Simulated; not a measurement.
## Optical spectrum of ZnInGaO4, level by level

Settings are changed, step by step, from a base run on ZnInGaO4.

Main program and level: unnamed code; DFT, PBE, plane-wave PAW, default files, scalar-relativistic, independent-particle optical response without local fields.

**1. Starting point**

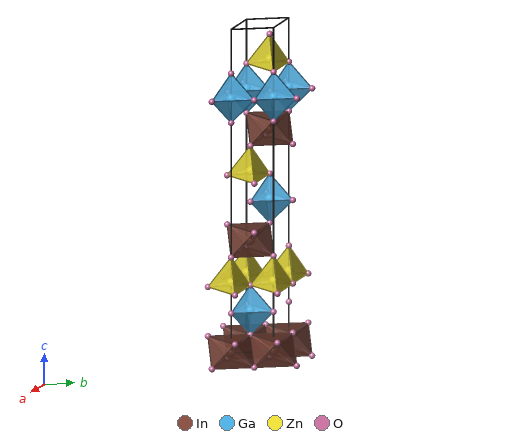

The cell as given, slightly off an axis (indium brown, gallium blue, zinc yellow, oxygen pink). This picture shows the conventional cell, with its axes. Bonds to atoms that aren't drawn are left out. Some periodic images of atoms are drawn too.

Coordinates:

```cif
data_structure
_symmetry_space_group_name_H-M 'P 1'
_symmetry_Int_Tables_number 1
_cell_length_a 8.9268
_cell_length_b 8.9268
_cell_length_c 8.9268
_cell_angle_alpha 21.699
_cell_angle_beta 21.699
_cell_angle_gamma 21.699
_cell_volume 85.22
loop_
_atom_site_label
_atom_site_type_symbol
_atom_site_fract_x
_atom_site_fract_y
_atom_site_fract_z
_atom_site_occupancy
In1 In 0.00277 0.00277 0.00277 1
Ga2 Ga 0.78703 0.78703 0.78703 1
Zn3 Zn 0.21838 0.21838 0.21838 1
O4 O 0.86360 0.86360 0.86360 1
O5 O 0.12172 0.12172 0.12172 1
O6 O 0.71136 0.71136 0.71136 1
O7 O 0.29514 0.29514 0.29514 1
```

**2. Spectrum**

With the density converged, the vertical transitions are summed over the zone.

Input file input.yaml:

```yaml
crystal:
  lattice:
    - [1.6803268679, 0.9701371695, 8.713405462]
    - [-1.6803268679, 0.9701371695, 8.713405462]
    - [0.0, -1.940274339, 8.713405462]
  atoms:
    - { symbol: In, position: [0.002768, 0.002768, 0.002768] }
    - { symbol: Ga, position: [0.787034, 0.787034, 0.787034] }
    - { symbol: Zn, position: [0.218382, 0.218382, 0.218382] }
    - { symbol: O, position: [0.863599, 0.863599, 0.863599] }
    - { symbol: O, position: [0.121717, 0.121717, 0.121717] }
    - { symbol: O, position: [0.711358, 0.711358, 0.711358] }
    - { symbol: O, position: [0.295143, 0.295143, 0.295143] }
kpoints:
  mp_grid: { grid: [8, 8, 8] }
scf:
  occupations: { method: fixed }
hamiltonian:
  xc: pbe
  pseudopotentials: { kind: paw }
output:
  optics:
    e_range: [0, 14]
    de: 0.05
    sigma: 0.15
    nscf_kmesh: { grid: [8, 8, 8] }
    bands: { spectra_wanted_up_to: 14 }
```

Started as:

```
$ dft run input.yaml --threads 4 --pin off --max-ram 8192MiB --backend cpu --events-out ev --progress --plain --runs-dir out
```

Numbers of over 12 decimals in the logs are rounded to 6 here.

The program printed:

```text
[...]
Crystal: 7 atoms, lattice volume = 85.225 Å³
Basis set: ecut = 420 eV, 1667 PW (Γ), FFT grids on a1−a3, a2−a3, a3
Bands: 38, of which v1, the nominal top of the filled ones, is band 31 counted from 1 (30 counted from 0)
[...]
Space group: R3m (ITA 160), of the structure as read, at distance tolerance 4.4e-5 Å
k-points: 65 of 512 (time reversal used)
[...]
preconditioner: auto → Resta (q_TF=auto, 2.587 Å⁻¹)  ε∞=5.2  [insulator: Δε(μ)=1.125 eV  Ē_g=15.396 eV  n_scr=30 (ndim 8)  ℏωp=31.7 eV  f_vac=0.048  ε∞_Penn≈5.2]
[...]
SCF 1 converged in 14 iterations: F = -14971.080472 eV  dr2 = 1.40e-12
[...]
SCF converged after 14 iterations
Free energy (F): -14971.080472 eV
[...]
Fermi energy:    7.823402 eV
[...]
(head of the table of spectra)
# eps_inf(xx yy zz) = 4.809710 4.809710 4.856690
# eps_inf_bands = all
# eps_inf_summed_bands(xx yy zz) = 4.614398 4.614398 4.659270
# eps_inf_completed(xx yy zz) = 4.809710 4.809710 4.856690
# k_sum = mesh_cells
# eps2_relative_error = 0.0016
# eps_inf_relative_error = 0.0043
# f_sum_n_eff(xx yy zz) = 24.437194 24.437194 24.200791 of n_electrons = 62.000000
# f_sum_n_eff_momentum_only(xx yy zz) = 21.390733 21.390733 20.950517
# n_bands = 61
# n_bands_set_by = photon_energy
# valid_up_to_ev = 25.043437
# evaluated_top_ev = 46.050000
# all_electron_strengths = true
# band_completion = completed
# lanczos_steps = 7
# wanted_up_to_ev = 14.000000
# change_inside_cells = 0.0003 (estimated)
```

Elapsed: 75 s, on 4 threads of Arm Neoverse V1, shared host; peak memory 1.7 GiB.

Read-outs, printed or worked out from the files:

| Quantity | Value |
| --- | --- |
| electronic dielectric constant ε∞, mean over x, y and z (by symmetry where fewer were run) | 4.825 |
| absorption onset, first axis (α over 10⁴ cm⁻¹, or the direct gap if that lies higher) | 1.187 eV |
| main peak of Im epsilon, first axis | 8.642 eV |
| photocurrent from vertical transitions in a film 500 nm thick on a perfect mirror (two passes), AM1.5G, no front reflection, all carriers collected | 38.26 mA/cm² |
| least direct gap on the mesh | 1.066 eV |
| bands summed | 61 |
| spectra valid up to | 25.04 eV |
| program's estimate of the k-sum error in Im epsilon | 0.16 % |
| electrons in the f-sum | 24.44 |

The Im ε has structure finer than the step of the table below, so its rows give means over 1 eV, whole bins alone (the curve runs from 0 to 14 eV). Peaks (eV: height): E ∥ x or y 8.7: 5.18, 11.6: 3.72; E ∥ z 7.6: 3.53, 9.2: 3.62, 11.3: 3.95, 12.8: 3.79, 13.6: 3.70.

The Im ε by photon energy; means over each step:

```
photon energy (eV)  E ∥ x or y   E ∥ z
                 1       0.208  0.0322
                 2       0.615    1.26
                 3        1.30    1.71
                 4        1.82    1.77
                 5        2.17    2.25
                 6        2.49    2.57
                 7        3.60    3.02
                 8        3.80    3.12
                 9        4.32    3.12
                10        3.26    2.77
                11        3.36    3.35
                12        3.32    3.33
                13        3.08    3.40
```

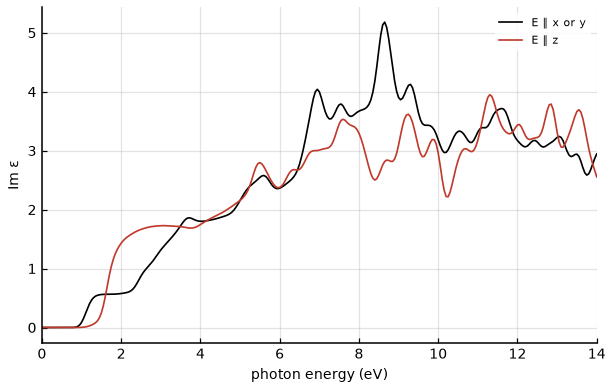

Im ε, plotted against photon energy.

**3. Functional LDA**

Another local or semilocal functional on the same cell shows how much of the result is the choice of functional.

This step: DFT, LDA, plane-wave PAW, default files, scalar-relativistic, independent-particle optical response without local fields.

Edit input.yaml of step 2 so:

```diff
@@ -18,3 +18,3 @@
 hamiltonian:
-  xc: pbe
+  xc: lda
   pseudopotentials: { kind: paw }
```

The program printed:

```text
[...]
Crystal: 7 atoms, lattice volume = 85.225 Å³
Basis set: ecut = 420 eV, 1667 PW (Γ), FFT grids on a1−a3, a2−a3, a3
Bands: 38, of which v1, the nominal top of the filled ones, is band 31 counted from 1 (30 counted from 0)
[...]
k-points: 65 of 512 (time reversal used)
[...]
SCF 1 converged in 14 iterations: F = -14633.138073 eV  dr2 = 4.27e-12
[...]
SCF converged after 14 iterations
Free energy (F): -14633.138073 eV
[...]
Fermi energy:    7.374357 eV
[...]
(head of the table of spectra)
# eps_inf(xx yy zz) = 5.006793 5.006793 5.047975
# eps_inf_bands = all
# eps_inf_summed_bands(xx yy zz) = 4.810473 4.810473 4.849905
# eps_inf_completed(xx yy zz) = 5.006793 5.006793 5.047975
# k_sum = mesh_cells
# eps2_relative_error = 0.0017
# eps_inf_relative_error = 0.0043
# f_sum_n_eff(xx yy zz) = 24.521345 24.521345 24.315414 of n_electrons = 62.000000
# f_sum_n_eff_momentum_only(xx yy zz) = 21.569675 21.569675 21.149249
# n_bands = 61
# n_bands_set_by = photon_energy
# valid_up_to_ev = 24.873317
# evaluated_top_ev = 45.500000
# all_electron_strengths = true
# band_completion = completed
# lanczos_steps = 7
# wanted_up_to_ev = 14.000000
# change_inside_cells = 0.0004 (estimated)
```

The job ended after 76 s (4 threads; peak memory 1.7 GiB; 4.9 min of CPU time).

This step gave:

| Property | Result |
| --- | --- |
| electronic dielectric constant ε∞, mean over x, y and z (by symmetry where fewer were run) | 5.021 |
| absorption onset, first axis (α over 10⁴ cm⁻¹, or the direct gap if that lies higher) | 1.107 eV |
| main peak of Im epsilon, first axis | 8.464 eV |
| photocurrent from vertical transitions in a film 500 nm thick on a perfect mirror (two passes), AM1.5G, no front reflection, all carriers collected | 41.55 mA/cm² |
| least direct gap on the mesh | 0.9843 eV |
| spectra valid up to | 24.87 eV |
| program's estimate of the k-sum error in Im epsilon | 0.17 % |
| electrons in the f-sum | 24.52 |

The Im ε, E ∥ x or y has structure finer than the step of the table below, so its rows give means over 1 eV, whole bins alone (the curve runs from 0 to 14 eV). Peaks (eV: height): base run 8.7: 5.18, 11.6: 3.72; functional LDA 8.4: 5.37, 11.4: 3.81.

The runs together, line E ∥ x or y. Table of Im ε, E ∥ x or y by photon energy; means over each step:

```
photon energy (eV)  base run  functional LDA
                 1     0.208           0.273
                 2     0.615           0.689
                 3      1.30            1.44
                 4      1.82            1.91
                 5      2.17            2.35
                 6      2.49            2.68
                 7      3.60            3.90
                 8      3.80            4.19
                 9      4.32            4.23
                10      3.26            3.30
                11      3.36            3.55
                12      3.32            3.33
                13      3.08            3.09
```

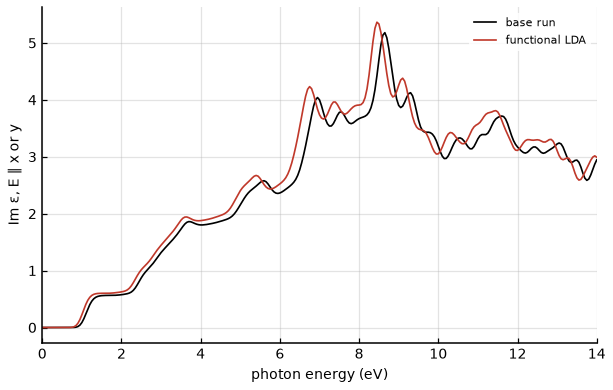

Im ε, E ∥ x or y, plotted against photon energy.

ε∞ goes from 4.83 to 5.02, the least direct gap goes from 1.07 to 0.984 eV, the onset goes from 1.19 to 1.11 eV and the main peak goes from 8.64 to 8.46 eV, at about the same cost.

**4. Functional r2SCAN**

r2SCAN is a meta-GGA; through the kinetic-energy density it tends to open gaps somewhat over a GGA.

This step: DFT, r2SCAN, plane-wave PAW, default files, scalar-relativistic, independent-particle optical response without local fields.

Edit input.yaml of step 3 so:

```diff
@@ -18,3 +18,3 @@
 hamiltonian:
-  xc: lda
+  xc: r2scan
   pseudopotentials: { kind: paw }
```

The program printed:

```text
[...]
Crystal: 7 atoms, lattice volume = 85.225 Å³
Basis set: ecut = 500 eV, 2179 PW (Γ), FFT grids on a1−a3, a2−a3, a3, exchange–correlation on 100×100×288 points (64 copies of the dense FFT grid, shifted against one another)
Bands: 38, of which v1, the nominal top of the filled ones, is band 31 counted from 1 (30 counted from 0)
[...]
k-points: 65 of 512 (time reversal used)
[...]
SCF 1 converged in 14 iterations: F = -15004.749750 eV  dr2 = 9.01e-12
[...]
SCF converged after 14 iterations
Free energy (F): -15004.749750 eV
[...]
Fermi energy:    7.476749 eV
[...]
(head of the table of spectra)
# eps_inf(xx yy zz) = 4.221463 4.221463 4.205111
# eps_inf_bands = all
# eps_inf_summed_bands(xx yy zz) = 4.030294 4.030294 4.011419
# eps_inf_completed(xx yy zz) = 4.221463 4.221463 4.205111
# k_sum = mesh_cells
# eps2_relative_error = 0.0016
# eps_inf_relative_error = 0.0049
# f_sum_n_eff(xx yy zz) = 25.135928 25.135928 24.865085 of n_electrons = 62.000000
# f_sum_n_eff_momentum_only(xx yy zz) = 20.289200 20.289200 19.842146
# n_bands = 61
# n_bands_set_by = photon_energy
# valid_up_to_ev = 26.136485
# evaluated_top_ev = 48.200000
# all_electron_strengths = true
# band_completion = completed
# lanczos_steps = 7
# wanted_up_to_ev = 14.000000
# change_inside_cells = 0.0003 (estimated)
```

Wall time 2 min (4 threads); peak memory 2 GiB; 7.8 min of CPU time.

Numbers from this step:

* electronic dielectric constant ε∞, mean over x, y and z (by symmetry where fewer were run): 4.216
* absorption onset, first axis (α over 10⁴ cm⁻¹, or the direct gap if that lies higher): 1.647 eV
* main peak of Im epsilon, first axis: 9.298 eV
* photocurrent from vertical transitions in a film 500 nm thick on a perfect mirror (two passes), AM1.5G, no front reflection, all carriers collected: 22.83 mA/cm²
* least direct gap on the mesh: 1.530 eV
* spectra valid up to: 26.14 eV
* program's estimate of the k-sum error in Im epsilon: 0.16 %
* electrons in the f-sum: 25.14

The Im ε, E ∥ x or y has structure finer than the step of the table below, so its rows give means over 1 eV, whole bins alone (the curve runs from 0 to 14 eV). Peaks (eV: height): base run 8.7: 5.18, 11.6: 3.72; functional r2SCAN 9.3: 4.72, 12.3: 3.41.

The runs together, line E ∥ x or y. Table of Im ε, E ∥ x or y by photon energy; means over each step:

```
photon energy (eV)  base run  functional r2SCAN
                 1     0.208            0.00623
                 2     0.615              0.368
                 3      1.30              0.711
                 4      1.82               1.42
                 5      2.17               1.64
                 6      2.49               2.13
                 7      3.60               2.51
                 8      3.80               3.40
                 9      4.32               3.96
                10      3.26               3.51
                11      3.36               2.97
                12      3.32               3.15
                13      3.08               2.88
```

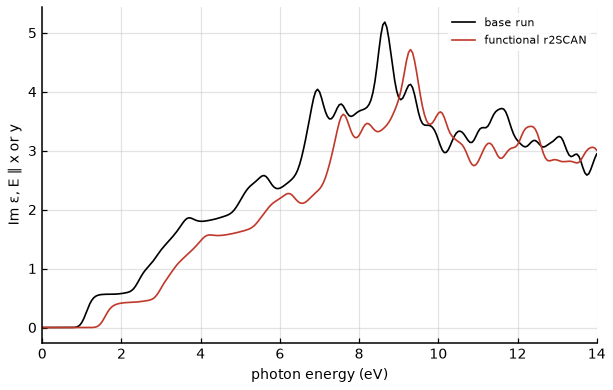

Im ε, E ∥ x or y against photon energy.

ε∞ goes from 4.83 to 4.22, the least direct gap goes from 1.07 to 1.53 eV, the onset goes from 1.19 to 1.65 eV and the main peak goes from 8.64 to 9.30 eV, at 1.6 times the base run's time.

**5. Static response with local fields, r2SCAN**

A static field by perturbation theory: the induced potential is included, and the Born charges come with it.

This step: DFT, r2SCAN, plane-wave PAW, default files, scalar-relativistic, static field response by perturbation theory with local fields.

Edit input.yaml of step 4 so:

```diff
@@ -20,8 +20,2 @@
   pseudopotentials: { kind: paw }
-output:
-  optics:
-    e_range: [0, 14]
-    de: 0.05
-    sigma: 0.15
-    nscf_kmesh: { grid: [8, 8, 8] }
-    bands: { spectra_wanted_up_to: 14 }
+dielectric: {}
```

The program printed:

```text
Engine: dft, aarch64-unknown-linux-gnu
Pseudopotentials: kind: paw
Pseudopotential: In, paw, valence charge 13, recommended cutoff 500 eV (meta_gga), In.paw
Pseudopotential: Ga, paw, valence charge 13, recommended cutoff 500 eV (meta_gga), Ga.paw
Pseudopotential: Zn, paw, valence charge 12, recommended cutoff 500 eV (meta_gga), Zn.paw
Pseudopotential: O, paw, valence charge 6, recommended cutoff 500 eV (meta_gga), O.paw
Functional definition: r2SCAN
  parameter k0 = 0.174
  parameter k1 = 0.065
  parameter a1 = 4.9479
  exchange = r2scan_x(k0 = k0, k1 = k1, a1 = a1)
  correlation = r2scan_c
Crystal: 7 atoms, lattice volume = 85.225 Å³
Basis set: ecut = 500 eV, 2179 PW (Γ), exchange–correlation on 288×288×288 points (64 copies of the dense FFT grid, shifted against one another)
Bands: 38, of which v1, the nominal top of the filled ones, is band 31 counted from 1 (30 counted from 0)
Symmetry: 6 space group operations
k-points: 150 of 512 (irreducible under 2 space group operations, time reversal used)
Non-local potential: In, projectors of the file, l = 0: 2, l = 1: 2, l = 2: 2, l = 3: 2
Non-local potential: Ga, projectors of the file, l = 0: 2, l = 1: 2, l = 2: 3, l = 3: 1
Non-local potential: Zn, projectors of the file, l = 0: 2, l = 1: 2, l = 2: 3, l = 3: 1
Non-local potential: O, projectors of the file, l = 0: 2, l = 1: 2, l = 2: 1
PAW form: soft (Blöchl's): semilocal exchange-correlation on the pseudo side does not see the compensation charge
PAW frozen core: In, regenerated for the run's functional (the file was generated under x = pbe(κ = 0.804, μ = 0.219515), c = pbe(β = 0.066725))
PAW frozen core: Ga, regenerated for the run's functional (the file was generated under x = pbe(κ = 0.804, μ = 0.219515), c = pbe(β = 0.066725))
PAW frozen core: Zn, regenerated for the run's functional (the file was generated under x = pbe(κ = 0.804, μ = 0.219515), c = pbe(β = 0.066725))
PAW frozen core: O, regenerated for the run's functional (the file was generated under x = pbe(κ = 0.804, μ = 0.219515), c = pbe(β = 0.066725))
PAW one-centre angular grid: In, 590 points (default); XC on 289 of its mesh's 2783 points in the sphere
PAW one-centre angular grid: Ga, 590 points (default); XC on 160 Gauss nodes
PAW one-centre angular grid: Zn, 590 points (default); XC on 261 of its mesh's 2673 points in the sphere
PAW one-centre angular grid: O, 302 points (default); XC on 160 Gauss nodes
Initial density: superposition of atomic densities (neutral atoms: chi_scale 0, normalization atom), corrected by the library's trained network
Initial wavefunctions: pseudopotential atomic-orbital guess
Functional: x = r2scan, c = r2scan; τ floored in thin density (d = 2e-4 eV/Å³)
SCF iter   1: F=—  HF=-15004.667712 eV  |F-HF|=—  |Δ(HF+E_count)|=         —  Δρ=1.51e-2  dr2=1.10e-1  dr2_τ=2.05e-1  ethr=1.77e-3  ⟨swp⟩=5.0  Hψ=18778  notcnv=0  defer=750
preconditioner: auto → Resta (q_TF=auto, 2.587 Å⁻¹)  ε∞=4.7  [insulator: Δε(μ)=1.753 eV  Ē_g=16.446 eV  n_scr=30 (ndim 8)  ℏωp=31.7 eV  f_vac=0.049  ε∞_Penn≈4.7]
SCF iter   2: F=—  HF=-15004.753235 eV  |F-HF|=—  |Δ(HF+E_count)|=   8.55e-2  Δρ=5.94e-3  dr2=2.09e-2  dr2_τ=1.08e-3  ethr=1.77e-4  ⟨swp⟩=2.0  Hψ=11409  notcnv=0  defer=750
SCF iter   3: F=—  HF=-15004.750745 eV  |F-HF|=—  |Δ(HF+E_count)|=   2.49e-3  Δρ=3.91e-3  dr2=6.81e-3  dr2_τ=3.92e-4  ethr=3.37e-5  ⟨swp⟩=2.0  Hψ=8125  notcnv=0  defer=750
SCF iter   4: F=—  HF=-15004.749658 eV  |F-HF|=—  |Δ(HF+E_count)|=   1.09e-3  Δρ=6.19e-4  dr2=3.02e-4  dr2_τ=5.10e-5  ethr=1.10e-5  ⟨swp⟩=2.0  Hψ=8035  notcnv=0  defer=750
SCF iter   5: F=—  HF=-15004.749668 eV  |F-HF|=—  |Δ(HF+E_count)|=   9.68e-6  Δρ=2.51e-4  dr2=4.29e-5  dr2_τ=4.36e-6  ethr=4.87e-7  ⟨swp⟩=2.0  Hψ=10510  notcnv=0  defer=750
SCF iter   6: F=—  HF=-15004.749682 eV  |F-HF|=—  |Δ(HF+E_count)|=   1.37e-5  Δρ=1.38e-4  dr2=1.12e-5  dr2_τ=1.12e-6  ethr=6.91e-8  ⟨swp⟩=2.0  Hψ=9670  notcnv=0  defer=280
SCF iter   7: F=—  HF=-15004.749683 eV  |F-HF|=—  |Δ(HF+E_count)|=   1.23e-6  Δρ=2.94e-5  dr2=8.03e-7  dr2_τ=6.21e-8  ethr=1.81e-8  ⟨swp⟩=2.0  Hψ=9736  notcnv=0  defer=280
SCF iter   8: F=—  HF=-15004.749750 eV  |F-HF|=—  |Δ(HF+E_count)|=   6.70e-5  Δρ=1.26e-5  dr2=1.26e-7  dr2_τ=9.54e-9  ethr=1.30e-9  ⟨swp⟩=2.0  Hψ=10155  notcnv=0  defer=280
SCF iter   9: F=—  HF=-15004.749750 eV  |F-HF|=—  |Δ(HF+E_count)|=   2.84e-8  Δρ=7.25e-6  dr2=3.97e-8  dr2_τ=4.65e-9  ethr=2.03e-10  ⟨swp⟩=2.0  Hψ=10070  notcnv=0  defer=280
SCF iter  10: F=—  HF=-15004.749750 eV  |F-HF|=—  |Δ(HF+E_count)|=   2.93e-9  Δρ=4.71e-6  dr2=1.55e-8  dr2_τ=2.23e-9  ethr=6.40e-11  ⟨swp⟩=2.0  Hψ=10044  notcnv=0  defer=280
SCF iter  11: F=—  HF=-15004.749750 eV  |F-HF|=—  |Δ(HF+E_count)|=   3.25e-9  Δρ=1.25e-6  dr2=9.86e-10  dr2_τ=4.29e-11  ethr=2.49e-11  ⟨swp⟩=2.0  Hψ=9647  notcnv=0  defer=280
SCF iter  12: F=—  HF=-15004.749750 eV  |F-HF|=—  |Δ(HF+E_count)|=  4.55e-11  Δρ=4.28e-7  dr2=2.15e-10  dr2_τ=9.59e-12  ethr=1.59e-12  ⟨swp⟩=2.0  Hψ=9470  notcnv=0  defer=280
SCF iter  13: F=-15004.749750 eV  HF=-15004.749750 eV  |F-HF|=7.28e-12  |Δ(HF+E_count)|=  5.82e-11  Δρ=2.34e-7  dr2=3.90e-11  dr2_τ=2.15e-12  ethr=1.00e-12  ⟨swp⟩=8.9  Hψ=20108  notcnv=0
SCF 1 converged in 13 iterations: F = -15004.749750 eV  dr2 = 3.90e-11
[...]
NSCF: frozen V_eff on 5 k-points
DFPT response loops at Γ: preconditioner auto → Resta (q_TF=auto, 2.587 Å⁻¹)  ε∞=6.3 (no band partly filled); β = 1.00, the filter's whole step (`scf.mixing.beta` (0.50) is not read by the response loops at its default; to damp them type it under 1.00, their step now; it binds the ground state too); Broyden in place of MSR1
── the response to a field inside a basis, on 10×10×10 k-points: an SCF that follows is theirs, and a resumed run solves both again ──
Bands: 32, of which v1, the nominal top of the filled ones, is band 31 counted from 1 (30 counted from 0)
k-points: 110 of 1000 (time reversal used)
[...]
Eigensolver: Dense (110 Hₖ)
[...]
SCF 1 converged in 5 iterations: F = -15004.612524 eV  dr2 = 6.39e-8
DFPT response loops at Γ: preconditioner auto → Resta (q_TF=auto, 2.587 Å⁻¹)  ε∞=6.2 (no band partly filled); β = 1.00, the filter's whole step (`scf.mixing.beta` (0.50) is not read by the response loops at its default; to damp them type it under 1.00, their step now; it binds the ground state too); Broyden in place of MSR1
```

Wall time 20 min (4 threads); peak memory 6.9 GiB.

The run was cut off at the time limit after its SCF cycle had converged; no result of it is taken.

(Part 1 of 2 ends here.)

[Logs are printed without paths, hosts, clocks, repeated set-up lines and the standing remarks that a program may print on its own settings, such as how far it seeks lower states.]

[Hosts, paths, dates, database ids (printed as entryN), source tags and the programs' standing remarks are cut or masked in the printed files.]
